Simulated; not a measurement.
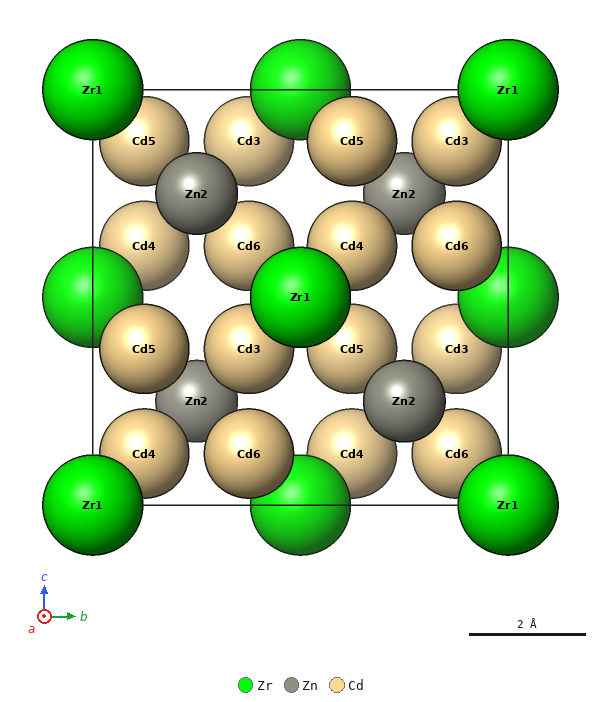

*The structure as given in the input (spheres-only view of the cell 4 times as large as that of the calculation, set on its symmetry axes, along the a axis; atoms are numbered from 1 in the order of the input). An atom can appear more than once, as a periodic image.*

Geometry relaxation, with input and output: ZrZnCd4 (part 1 of 2)

System: ZrZnCd4 (F-43m, 6 atoms in the cell).
Method: DFT r2SCAN, scalar-relativistic, plane waves, PAW, no spin polarisation.

The structure was made by swapping elements on the sites of another compound; it need not be a known phase. It belongs to a series of runs on one base structure; here: Ni -> Cd on all its sites, cell and atoms relaxed. Figures and captions count atoms from 1; the log counts them from 0 in places.

## Output
```
Engine: dft, aarch64-unknown-linux-gnu
Pseudopotentials: kind: paw
Pseudopotential: Zr, paw, valence charge 12, recommended cutoff 500 eV (meta_gga), Zr.paw
Pseudopotential: Zn, paw, valence charge 12, recommended cutoff 500 eV (meta_gga), Zn.paw
Pseudopotential: Cd, paw, valence charge 20, recommended cutoff 500 eV (meta_gga), Cd.paw
Functional definition: r2SCAN
  parameter k0 = 0.174
  parameter k1 = 0.065
  parameter a1 = 4.9479
  exchange = r2scan_x(k0 = k0, k1 = k1, a1 = a1)
  correlation = r2scan_c
Crystal: 6 atoms, lattice volume = 91.904 Å³
Basis set: ecut = 500 eV, 2277 PW (Γ), exchange–correlation on 160×160×160 points (64 copies of the dense FFT grid, shifted against one another)
Bands: 63, of which v1, the nominal top of the filled ones, is band 52 counted from 1 (51 counted from 0)
Symmetry: 24 space group operations
Space group: F-43m (ITA 216), of the structure as read, at distance tolerance 4.5e-5 Å
k-points: 16 of 216 (time reversal used)
Non-local potential: Zr, projectors of the file, l = 0: 3, l = 1: 2, l = 2: 2, l = 3: 2
Non-local potential: Zn, projectors of the file, l = 0: 2, l = 1: 2, l = 2: 3, l = 3: 1
Non-local potential: Cd, projectors of the file, l = 0: 3, l = 1: 2, l = 2: 2, l = 3: 1
PAW form: soft (Blöchl's): semilocal exchange-correlation on the pseudo side does not see the compensation charge
PAW frozen core: Zr, regenerated for the run's functional (the file was generated under x = pbe(κ = 0.804, μ = 0.2195149727645171), c = pbe(β = 0.06672455060314922))
PAW frozen core: Zn, regenerated for the run's functional (the file was generated under x = pbe(κ = 0.804, μ = 0.2195149727645171), c = pbe(β = 0.06672455060314922))
PAW frozen core: Cd, regenerated for the run's functional (the file was generated under x = pbe(κ = 0.804, μ = 0.2195149727645171), c = pbe(β = 0.06672455060314922))
PAW one-centre angular grid: Zr, 590 points (default); XC on 160 Gauss nodes
PAW one-centre angular grid: Zn, 590 points (default); XC on 261 of its mesh's 2673 points in the sphere
PAW one-centre angular grid: Cd, 590 points (default); XC on 160 Gauss nodes
Initial density: superposition of atomic densities (neutral atoms: chi_scale 0, normalization atom), corrected by the library's trained network
Initial wavefunctions: pseudopotential atomic-orbital guess
Functional: x = r2scan, c = r2scan; τ floored in thin density (d = 2e-4 eV/Å³)
SCF iter   1: F=—  HF=-40587.617724 eV  |F-HF|=—  |Δ(HF+E_count)|=         —  Δρ=1.33e-2  dr2=2.03e-1  dr2_τ=5.19e-2  ethr=1.77e-3  ⟨swp⟩=5.5  Hψ=3382  notcnv=0  defer=14
preconditioner: auto → Kerker (q_TF=auto, 2.785 Å⁻¹)  [metal: Δε(μ)=0.052 eV  Ē_g=15.337 eV  σ=0.100 eV  W_gap=0.27  n_scr=26 (ndim 8)  ℏωp=32.4 eV  f_vac=0.000  D(μ)=4.95/eV (n_scr^D=58)]
SCF iter   2: F=—  HF=-40587.714387 eV  |F-HF|=—  |Δ(HF+E_count)|=   9.67e-2  Δρ=5.58e-3  dr2=4.81e-2  dr2_τ=2.23e-3  ethr=1.96e-4  ⟨swp⟩=2.0  Hψ=1506  notcnv=0  defer=61
SCF iter   3: F=—  HF=-40587.711662 eV  |F-HF|=—  |Δ(HF+E_count)|=   2.73e-3  Δρ=4.04e-3  dr2=1.32e-2  dr2_τ=4.42e-4  ethr=4.63e-5  ⟨swp⟩=2.0  Hψ=1222  notcnv=0  defer=61
SCF iter   4: F=—  HF=-40587.709564 eV  |F-HF|=—  |Δ(HF+E_count)|=   2.10e-3  Δρ=1.23e-3  dr2=2.14e-3  dr2_τ=5.17e-5  ethr=1.27e-5  ⟨swp⟩=2.0  Hψ=1190  notcnv=0  defer=61
SCF iter   5: F=—  HF=-40587.709586 eV  |F-HF|=—  |Δ(HF+E_count)|=   2.17e-5  Δρ=3.46e-4  dr2=2.56e-4  dr2_τ=4.07e-6  ethr=2.05e-6  ⟨swp⟩=2.0  Hψ=1697  notcnv=0  defer=61
SCF iter   6: F=—  HF=-40587.709572 eV  |F-HF|=—  |Δ(HF+E_count)|=   1.39e-5  Δρ=8.13e-5  dr2=4.90e-6  dr2_τ=5.24e-7  ethr=2.46e-7  ⟨swp⟩=2.1  Hψ=1475  notcnv=0  defer=61
SCF iter   7: F=—  HF=-40587.709632 eV  |F-HF|=—  |Δ(HF+E_count)|=   6.02e-5  Δρ=4.39e-5  dr2=8.98e-7  dr2_τ=4.18e-8  ethr=4.71e-9  ⟨swp⟩=2.0  Hψ=1623  notcnv=0  defer=61
SCF iter   8: F=-40587.709632 eV  HF=-40587.709632 eV  |F-HF|=2.20e-8  |Δ(HF+E_count)|=   4.94e-7  Δρ=8.63e-6  dr2=6.78e-8  dr2_τ=5.38e-9  ethr=9.62e-11  ⟨swp⟩=8.2  Hψ=5076  notcnv=0
SCF 1 converged in 8 iterations: F = -40587.709632 eV  dr2 = 6.78e-8
  greatest PAW one-centre occupation: 1.001 electrons in one spin orbital (limit 2), on the Cd atom at site 5 (counted from 0), in its partial waves of l = 0
relax step   1: F+E_penalty+E_count = -40587.70963237 eV  Δ(F+E_penalty+E_count) = +0.000e0 eV  max|allowed force component| = 4.972e-1 eV/Å  Δτ_max = 0.0000 Å  P = +53.380 GPa  Ω = 91.904 Å³  (8 SCF iters, dr2 threshold 1.00e-7 eV, accepted)
Crystal: 6 atoms, lattice volume = 106.023 Å³
Basis set: ecut = 500 eV, 2733 PW (Γ), exchange–correlation on 160×160×160 points (64 copies of the dense FFT grid, shifted against one another)
Initial density: handed on by an earlier stage of this run
Initial wavefunctions: those handed on with the density
iter 1 solved again at ethr=9.72e-4 eV; its pass at ethr=3.10e-3 eV (dr2=1.01e0 eV) is discarded
SCF iter   1: F=—  HF=-40588.336628 eV  |F-HF|=—  |Δ(HF+E_count)|=         —  Δρ=2.22e-2  dr2=1.01e0  dr2_τ=2.64e0  ethr=9.72e-4  ⟨swp⟩=2.1  Hψ=5407  notcnv=0
preconditioner: auto → Kerker (q_TF=auto, 2.720 Å⁻¹)  [metal: Δε(μ)=0.087 eV  Ē_g=14.444 eV  σ=0.100 eV  W_gap=0.42  n_scr=26 (ndim 8)  ℏωp=30.2 eV  f_vac=0.000  D(μ)=4.36/eV (n_scr^D=26)]
SCF iter   2: F=—  HF=-40590.863619 eV  |F-HF|=—  |Δ(HF+E_count)|=    2.53e0  Δρ=9.82e-3  dr2=3.13e-1  dr2_τ=4.01e-3  ethr=9.72e-4  ⟨swp⟩=2.8  Hψ=2018  notcnv=0
SCF iter   3: F=—  HF=-40590.810634 eV  |F-HF|=—  |Δ(HF+E_count)|=   5.30e-2  Δρ=3.63e-3  dr2=3.76e-2  dr2_τ=5.19e-3  ethr=3.01e-4  ⟨swp⟩=2.0  Hψ=1455  notcnv=0  defer=12
SCF iter   4: F=—  HF=-40590.812316 eV  |F-HF|=—  |Δ(HF+E_count)|=   1.68e-3  Δρ=2.18e-3  dr2=6.53e-3  dr2_τ=1.66e-4  ethr=3.62e-5  ⟨swp⟩=2.0  Hψ=1634  notcnv=0  defer=12
SCF iter   5: F=—  HF=-40590.811688 eV  |F-HF|=—  |Δ(HF+E_count)|=   6.28e-4  Δρ=1.31e-3  dr2=2.33e-3  dr2_τ=9.50e-5  ethr=6.28e-6  ⟨swp⟩=3.0  Hψ=1652  notcnv=0  defer=12
SCF iter   6: F=—  HF=-40590.811071 eV  |F-HF|=—  |Δ(HF+E_count)|=   6.17e-4  Δρ=3.60e-4  dr2=1.57e-4  dr2_τ=1.23e-5  ethr=2.24e-6  ⟨swp⟩=2.0  Hψ=1760  notcnv=0  defer=27
SCF iter   7: F=—  HF=-40590.811125 eV  |F-HF|=—  |Δ(HF+E_count)|=   5.47e-5  Δρ=1.35e-4  dr2=2.23e-5  dr2_τ=7.13e-7  ethr=1.51e-7  ⟨swp⟩=2.0  Hψ=1728  notcnv=0  defer=27
SCF iter   8: F=—  HF=-40590.811128 eV  |F-HF|=—  |Δ(HF+E_count)|=   3.01e-6  Δρ=4.44e-5  dr2=2.04e-6  dr2_τ=1.00e-7  ethr=2.14e-8  ⟨swp⟩=2.2  Hψ=1656  notcnv=0  defer=27
SCF iter   9: F=-40590.811130 eV  HF=-40590.811130 eV  |F-HF|=7.18e-8  |Δ(HF+E_count)|=   1.62e-6  Δρ=1.40e-5  dr2=3.22e-7  dr2_τ=1.11e-8  ethr=5.77e-10  ⟨swp⟩=10.5  Hψ=5693  notcnv=0
SCF 2 converged in 9 iterations: F = -40590.811130 eV  dr2 = 3.22e-7
relax step   2: F+E_penalty+E_count = -40590.81112999 eV  Δ(F+E_penalty+E_count) = -3.101e0 eV  max|allowed force component| = 1.159e-1 eV/Å  Δτ_max = 0.0097 Å  P = +20.707 GPa  Ω = 106.023 Å³  energy of the carried Pulay correction = -1.072e-2 eV  (9 SCF iters, dr2 threshold 6.00e-7 eV, accepted)
Crystal: 6 atoms, lattice volume = 117.405 Å³
Basis set: ecut = 500 eV, 2975 PW (Γ), exchange–correlation on 160×160×160 points (64 copies of the dense FFT grid, shifted against one another)
iter 1 solved again at ethr=3.77e-4 eV; its pass at ethr=3.10e-3 eV (dr2=3.92e-1 eV) is discarded
SCF iter   1: F=—  HF=-40590.339409 eV  |F-HF|=—  |Δ(HF+E_count)|=         —  Δρ=1.38e-2  dr2=3.92e-1  dr2_τ=1.24e0  ethr=3.77e-4  ⟨swp⟩=2.1  Hψ=6169  notcnv=0
preconditioner: auto → Resta (q_TF=auto, 2.674 Å⁻¹)  ε∞=5.4  [insulator: Δε(μ)=0.108 eV  Ē_g=13.664 eV  σ=0.100 eV  W_gap=0.55  n_scr=26 (ndim 8)  ℏωp=28.7 eV  f_vac=0.000  D(μ)=4.47/eV (n_scr^D=26)  ε∞_Penn≈5.4]
SCF iter   2: F=—  HF=-40591.744704 eV  |F-HF|=—  |Δ(HF+E_count)|=    1.41e0  Δρ=4.86e-3  dr2=3.91e-2  dr2_τ=2.98e-3  ethr=3.76e-4  ⟨swp⟩=2.0  Hψ=1829  notcnv=0
SCF iter   3: F=—  HF=-40591.738655 eV  |F-HF|=—  |Δ(HF+E_count)|=   6.05e-3  Δρ=1.95e-3  dr2=4.15e-3  dr2_τ=1.03e-3  ethr=3.76e-5  ⟨swp⟩=2.1  Hψ=1844  notcnv=0
SCF iter   4: F=—  HF=-40591.739448 eV  |F-HF|=—  |Δ(HF+E_count)|=   7.93e-4  Δρ=9.37e-4  dr2=1.19e-3  dr2_τ=6.05e-5  ethr=3.99e-6  ⟨swp⟩=3.2  Hψ=1820  notcnv=0
SCF iter   5: F=—  HF=-40591.739503 eV  |F-HF|=—  |Δ(HF+E_count)|=   5.46e-5  Δρ=3.69e-4  dr2=1.98e-4  dr2_τ=1.51e-5  ethr=1.14e-6  ⟨swp⟩=2.3  Hψ=1630  notcnv=0
SCF iter   6: F=—  HF=-40591.739516 eV  |F-HF|=—  |Δ(HF+E_count)|=   1.30e-5  Δρ=1.77e-4  dr2=2.41e-5  dr2_τ=1.01e-6  ethr=1.90e-7  ⟨swp⟩=3.0  Hψ=1710  notcnv=0
SCF iter   7: F=—  HF=-40591.739530 eV  |F-HF|=—  |Δ(HF+E_count)|=   1.46e-5  Δρ=6.09e-5  dr2=8.07e-6  dr2_τ=3.68e-7  ethr=2.31e-8  ⟨swp⟩=2.0  Hψ=1698  notcnv=0
SCF iter   8: F=-40591.739530 eV  HF=-40591.739530 eV  |F-HF|=2.20e-7  |Δ(HF+E_count)|=   2.87e-7  Δρ=1.49e-5  dr2=5.27e-7  dr2_τ=4.45e-9  ethr=5.77e-10  ⟨swp⟩=9.0  Hψ=5748  notcnv=0
SCF 3 converged in 8 iterations: F = -40591.739530 eV  dr2 = 5.27e-7
  greatest PAW one-centre occupation: 1.001 electrons in one spin orbital (limit 2), on the Cd atom at site 3 (counted from 0), in its partial waves of l = 1
relax step   3: F+E_penalty+E_count = -40591.73952988 eV  Δ(F+E_penalty+E_count) = -9.284e-1 eV  max|allowed force component| = 4.259e-2 eV/Å  Δτ_max = 0.0042 Å  P = +6.869 GPa  Ω = 117.405 Å³  energy of the carried Pulay correction = -1.832e-2 eV  (8 SCF iters, dr2 threshold 6.00e-7 eV, accepted)
Crystal: 6 atoms, lattice volume = 134.394 Å³
Basis set: ecut = 500 eV, 3479 PW (Γ), exchange–correlation on 160×160×160 points (64 copies of the dense FFT grid, shifted against one another)
iter 1 solved again at ethr=5.59e-4 eV; its pass at ethr=3.10e-3 eV (dr2=5.82e-1 eV) is discarded
SCF iter   1: F=—  HF=-40589.587841 eV  |F-HF|=—  |Δ(HF+E_count)|=         —  Δρ=1.57e-2  dr2=5.79e-1  dr2_τ=2.33e0  ethr=5.59e-4  ⟨swp⟩=2.1  Hψ=6205  notcnv=0
preconditioner: auto → Resta (q_TF=auto, 2.614 Å⁻¹)  ε∞=6.2  [insulator: Δε(μ)=0.126 eV  Ē_g=11.190 eV  σ=0.100 eV  W_gap=0.61  n_scr=50 (ndim 8)  ℏωp=25.6 eV  f_vac=0.000  D(μ)=4.39/eV (n_scr^D=26)  ε∞_Penn≈6.2]
SCF iter   2: F=—  HF=-40591.839035 eV  |F-HF|=—  |Δ(HF+E_count)|=    2.25e0  Δρ=6.08e-3  dr2=9.26e-2  dr2_τ=3.28e-3  ethr=5.57e-4  ⟨swp⟩=2.1  Hψ=1956  notcnv=0
preconditioner: auto → Kerker (q_TF=auto, 2.614 Å⁻¹)  [metal: Δε(μ)=0.102 eV  Ē_g=10.918 eV  σ=0.100 eV  W_gap=0.50  n_scr=50 (ndim 8)  ℏωp=25.6 eV  f_vac=0.000  D(μ)=4.88/eV (n_scr^D=50)]
SCF iter   3: F=—  HF=-40591.826533 eV  |F-HF|=—  |Δ(HF+E_count)|=   1.25e-2  Δρ=2.33e-3  dr2=1.34e-2  dr2_τ=1.82e-3  ethr=8.90e-5  ⟨swp⟩=2.0  Hψ=1449  notcnv=0
SCF iter   4: F=—  HF=-40591.828162 eV  |F-HF|=—  |Δ(HF+E_count)|=   1.63e-3  Δρ=1.28e-3  dr2=3.10e-3  dr2_τ=8.68e-5  ethr=1.29e-5  ⟨swp⟩=2.2  Hψ=1558  notcnv=0
SCF iter   5: F=—  HF=-40591.828186 eV  |F-HF|=—  |Δ(HF+E_count)|=   2.36e-5  Δρ=6.65e-4  dr2=1.16e-3  dr2_τ=5.74e-5  ethr=2.98e-6  ⟨swp⟩=2.8  Hψ=1717  notcnv=0
SCF iter   6: F=—  HF=-40591.828085 eV  |F-HF|=—  |Δ(HF+E_count)|=   1.01e-4  Δρ=2.70e-4  dr2=8.82e-5  dr2_τ=2.69e-6  ethr=1.12e-6  ⟨swp⟩=3.0  Hψ=1738  notcnv=0
SCF iter   7: F=—  HF=-40591.828172 eV  |F-HF|=—  |Δ(HF+E_count)|=   8.69e-5  Δρ=9.68e-5  dr2=3.00e-5  dr2_τ=6.92e-7  ethr=8.48e-8  ⟨swp⟩=2.0  Hψ=1675  notcnv=0
SCF iter   8: F=—  HF=-40591.828174 eV  |F-HF|=—  |Δ(HF+E_count)|=   2.65e-6  Δρ=2.71e-5  dr2=1.71e-6  dr2_τ=4.23e-8  ethr=2.88e-8  ⟨swp⟩=2.3  Hψ=1597  notcnv=0
SCF iter   9: F=-40591.828176 eV  HF=-40591.828176 eV  |F-HF|=1.69e-8  |Δ(HF+E_count)|=   1.19e-6  Δρ=9.62e-6  dr2=2.26e-7  dr2_τ=2.27e-9  ethr=5.77e-10  ⟨swp⟩=10.4  Hψ=5317  notcnv=0
SCF 4 converged in 9 iterations: F = -40591.828176 eV  dr2 = 2.26e-7
  greatest PAW one-centre occupation: 1.001 electrons in one spin orbital (limit 2), on the Cd atom at site 4 (counted from 0), in its partial waves of l = 1
relax step   4: F+E_penalty+E_count = -40591.82817563 eV  Δ(F+E_penalty+E_count) = -8.865e-2 eV  max|allowed force component| = 1.321e-1 eV/Å  Δτ_max = 0.0165 Å  P = -3.422 GPa  Ω = 134.394 Å³  energy of the carried Pulay correction = -2.826e-2 eV  (9 SCF iters, dr2 threshold 6.00e-7 eV, accepted)
Crystal: 6 atoms, lattice volume = 126.920 Å³
Basis set: ecut = 500 eV, 3215 PW (Γ), exchange–correlation on 160×160×160 points (64 copies of the dense FFT grid, shifted against one another)
iter 1 solved again at ethr=8.38e-5 eV; its pass at ethr=3.10e-3 eV (dr2=8.71e-2 eV) is discarded
SCF iter   1: F=—  HF=-40591.358724 eV  |F-HF|=—  |Δ(HF+E_count)|=         —  Δρ=5.73e-3  dr2=8.86e-2  dr2_τ=4.67e-1  ethr=8.38e-5  ⟨swp⟩=2.1  Hψ=5656  notcnv=0
preconditioner: auto → Kerker (q_TF=auto, 2.639 Å⁻¹)  [metal: Δε(μ)=0.043 eV  Ē_g=11.087 eV  σ=0.100 eV  W_gap=0.23  n_scr=50 (ndim 8)  ℏωp=26.4 eV  f_vac=0.000  D(μ)=5.23/eV (n_scr^D=58)]
SCF iter   2: F=—  HF=-40591.925092 eV  |F-HF|=—  |Δ(HF+E_count)|=   5.66e-1  Δρ=2.36e-3  dr2=2.43e-2  dr2_τ=4.17e-4  ethr=8.38e-5  ⟨swp⟩=2.0  Hψ=1850  notcnv=0
SCF iter   3: F=—  HF=-40591.923122 eV  |F-HF|=—  |Δ(HF+E_count)|=   1.97e-3  Δρ=1.01e-3  dr2=1.75e-3  dr2_τ=4.42e-4  ethr=2.33e-5  ⟨swp⟩=1.9  Hψ=1068  notcnv=0
SCF iter   4: F=—  HF=-40591.923409 eV  |F-HF|=—  |Δ(HF+E_count)|=   2.87e-4  Δρ=6.56e-4  dr2=7.23e-4  dr2_τ=2.54e-5  ethr=1.68e-6  ⟨swp⟩=2.9  Hψ=1888  notcnv=0
SCF iter   5: F=—  HF=-40591.923400 eV  |F-HF|=—  |Δ(HF+E_count)|=   9.43e-6  Δρ=4.46e-4  dr2=4.37e-4  dr2_τ=1.72e-5  ethr=6.95e-7  ⟨swp⟩=3.0  Hψ=1831  notcnv=0  defer=1
SCF iter   6: F=—  HF=-40591.923218 eV  |F-HF|=—  |Δ(HF+E_count)|=   1.82e-4  Δρ=1.22e-4  dr2=2.08e-5  dr2_τ=9.49e-7  ethr=4.20e-7  ⟨swp⟩=2.6  Hψ=1324  notcnv=0  defer=1
SCF iter   7: F=—  HF=-40591.923233 eV  |F-HF|=—  |Δ(HF+E_count)|=   1.51e-5  Δρ=6.38e-5  dr2=4.19e-6  dr2_τ=1.35e-7  ethr=2.00e-8  ⟨swp⟩=3.0  Hψ=1641  notcnv=0  defer=1
SCF iter   8: F=-40591.923234 eV  HF=-40591.923234 eV  |F-HF|=1.59e-7  |Δ(HF+E_count)|=   8.89e-7  Δρ=1.67e-5  dr2=5.53e-7  dr2_τ=8.64e-9  ethr=5.77e-10  ⟨swp⟩=7.3  Hψ=5730  notcnv=0
SCF 5 converged in 8 iterations: F = -40591.923234 eV  dr2 = 5.53e-7
relax step   5: F+E_penalty+E_count = -40591.92323413 eV  Δ(F+E_penalty+E_count) = -9.506e-2 eV  max|allowed force component| = 1.824e-2 eV/Å  Δτ_max = 0.0136 Å  P = +0.031 GPa  Ω = 126.920 Å³  energy of the carried Pulay correction = -2.407e-2 eV  (8 SCF iters, dr2 threshold 6.00e-7 eV, accepted)
Basis set: ecut = 500 eV, 3215 PW (Γ), exchange–correlation on 180×180×180 points (64 copies of the dense FFT grid, shifted against one another)
Initial wavefunctions: pseudopotential atomic-orbital guess (no wavefunctions were taken with the density)
iter 1 solved again at ethr=2.85e-7 eV; its pass at ethr=3.10e-3 eV (dr2=2.96e-4 eV) is discarded
SCF iter   1: F=—  HF=-40591.961278 eV  |F-HF|=—  |Δ(HF+E_count)|=         —  Δρ=1.31e-3  dr2=3.02e-4  dr2_τ=1.92e-3  ethr=2.85e-7  ⟨swp⟩=3.0  Hψ=5598  notcnv=0
preconditioner: auto → Resta (q_TF=auto, 2.639 Å⁻¹)  ε∞=6.5  [insulator: Δε(μ)=0.098 eV  Ē_g=11.194 eV  σ=0.100 eV  W_gap=0.51  n_scr=50 (ndim 8)  ℏωp=26.4 eV  f_vac=0.000  D(μ)=5.12/eV (n_scr^D=50)  ε∞_Penn≈6.5]
SCF iter   2: F=—  HF=-40591.962934 eV  |F-HF|=—  |Δ(HF+E_count)|=   1.66e-3  Δρ=7.68e-4  dr2=1.90e-4  dr2_τ=6.76e-5  ethr=2.85e-7  ⟨swp⟩=2.6  Hψ=1824  notcnv=0
SCF iter   3: F=—  HF=-40591.963523 eV  |F-HF|=—  |Δ(HF+E_count)|=   5.89e-4  Δρ=2.42e-4  dr2=2.28e-5  dr2_τ=1.04e-5  ethr=1.82e-7  ⟨swp⟩=2.0  Hψ=1215  notcnv=0
SCF iter   4: F=—  HF=-40591.963590 eV  |F-HF|=—  |Δ(HF+E_count)|=   6.75e-5  Δρ=5.10e-5  dr2=1.49e-6  dr2_τ=4.98e-7  ethr=2.19e-8  ⟨swp⟩=2.7  Hψ=1562  notcnv=0
SCF iter   5: F=—  HF=-40591.963603 eV  |F-HF|=—  |Δ(HF+E_count)|=   1.28e-5  Δρ=1.80e-5  dr2=5.13e-7  dr2_τ=2.76e-8  ethr=1.43e-9  ⟨swp⟩=2.0  Hψ=1214  notcnv=0
SCF iter   6: F=—  HF=-40591.963604 eV  |F-HF|=—  |Δ(HF+E_count)|=   3.92e-7  Δρ=1.06e-5  dr2=1.94e-7  dr2_τ=9.96e-9  ethr=4.93e-10  ⟨swp⟩=2.0  Hψ=1216  notcnv=0
SCF iter   7: F=—  HF=-40591.963604 eV  |F-HF|=—  |Δ(HF+E_count)|=   3.78e-9  Δρ=3.51e-6  dr2=1.47e-8  dr2_τ=1.11e-9  ethr=1.86e-10  ⟨swp⟩=2.0  Hψ=1209  notcnv=0
SCF iter   8: F=-40591.963604 eV  HF=-40591.963604 eV  |F-HF|=1.44e-9  |Δ(HF+E_count)|=   2.36e-8  Δρ=1.53e-6  dr2=2.14e-9  dr2_τ=3.90e-11  ethr=5.77e-12  ⟨swp⟩=4.0  Hψ=3436  notcnv=0
SCF 6 converged in 8 iterations: F = -40591.963604 eV  dr2 = 2.14e-9
  greatest PAW one-centre occupation: 1.001 electrons in one spin orbital (limit 2), on the Cd atom at site 4 (counted from 0), in its partial waves of l = 0
relax step   6: F+E_penalty+E_count = -40591.96360357 eV  Δ(F+E_penalty+E_count) = -4.037e-2 eV  max|allowed force component| = 1.797e-2 eV/Å  Δτ_max = 0.0000 Å  P = +0.102 GPa  Ω = 126.920 Å³  stress off target by 1.02e-1 GPa  SCF on the basis re-selected at this cell (its energy is not comparable with the rows above)  (8 SCF iters)
```

The r2SCAN cell relaxation behind this (6 atoms in its input) took 2.9 min on one thread of Arm Neoverse V1, with a peak memory of 0.79 GiB. Command: `dft run input.yaml --threads 1 --pin off --max-ram 2560MiB --backend cpu --events-out ev --progress --plain --runs-dir out`. The host was shared, and the program was a development build.
